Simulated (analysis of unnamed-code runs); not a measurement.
# Polaron hop: hole on Se in Li₂Se

In Li₂Se (Fm3̄m) one electron was removed, and the hole traps itself on a Se atom with the lattice distorted round it. The picture follows the energy (PBEsol+U, 81 atoms) while all atoms move in a straight line from the structure with the hole on one atom to that with it on another, 4.2 Å away, keeping the lowest state found at each point.

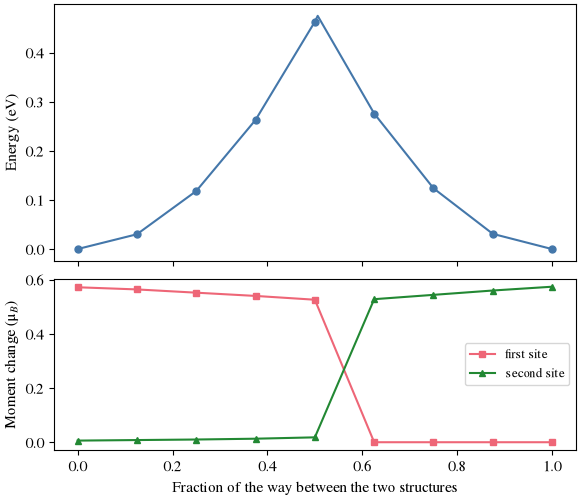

The energy rises to about 0.47 eV, where the state with the hole on the first atom crosses that with it on the second, 0.51 of the way along, and both ends are alike. At the start the hole sits on the first Se atom, whose moment differs from that in the host by 0.57 μB; at the end it sits on the second. The straight line between the structures isn't the lowest path, and only a few of its points were run, so this is a rough figure for the barrier. Both the trapping and the barrier depend on the U that was chosen.

Unless a measurement is named, the values are calculated.

Measured cost of this study's runs, whether or not they are used above (Li2Se, 81 atoms, k-mesh 1×1×1, cutoff 420 eV), all on 8 threads of Arm Neoverse V2, shared host:

| run | level | charge | runs | wall time |
| --- | --- | --- | --- | --- |
| relaxation of atoms | PBEsol+U | 0 | 1 | 30 s |
| relaxation of atoms | PBEsol+U, spin-polarised | +1 | 2 | 6.5 to 7.4 min each |
| SCF, from a saved state | PBEsol+U, spin-polarised | +1 | 10 | 33 s to 5 min each |
| SCF | PBEsol+U, spin-polarised | +1 | 1 | 51 s |

Each time is that of one step. Some steps read the files of earlier runs, which need not all be listed here.
